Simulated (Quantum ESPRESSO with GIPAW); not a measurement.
# Reading a static ¹⁵N powder pattern: KCNS

KCNS (space group Pbcm, No. 57). The magnetic shielding tensors come from a GIPAW calculation (PBEsol, Quantum ESPRESSO), after the atoms had been relaxed in the given cell. The plot shows what the N site would give in a powder that doesn't spin, from the shielding tensor alone; couplings to other nuclei are left out, and 11 ppm of broadening is added. No reference line is used, so all values count from the isotropic shift.

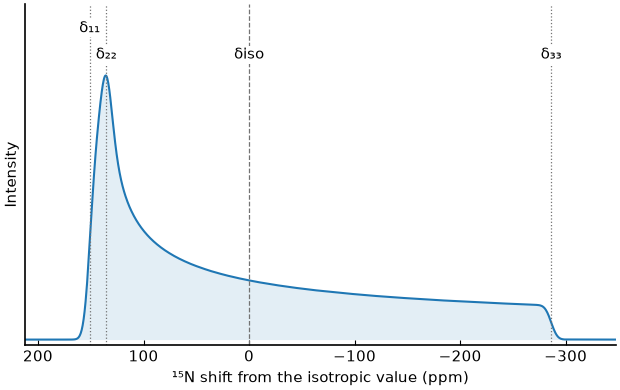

Each N atom has one C at 1.19 Å. The pattern begins at δ₁₁ = 151.1 ppm, peaks at δ₂₂ = 135.3 ppm and ends at δ₃₃ = −286.3 ppm: the shifts with the field along each of the tensor's own axes. The span is 437.4 ppm and the skew 0.93. Fast spinning at the magic angle would gather all this into one line at zero, the mean of the three. The most shielded direction (δ₃₃) points along the short bond to C.

Measured cost of this study's runs, whether or not they are used above (PBEsol, KCSN, 16 atoms, k-mesh 3×3×3, cutoff 55 Ry), all on 4 MPI ranks of Arm Neoverse V2, shared host:

| program | run | wall time |
| --- | --- | --- |
| Quantum ESPRESSO's pw.x | SCF | 95 s |
| Quantum ESPRESSO's gipaw.x | NMR shieldings | 20 min |

Each time is that of one step. Some steps read the files of earlier runs, which need not all be listed here.

[This study's Quantum ESPRESSO runs used a patched development version (8.0dev).]
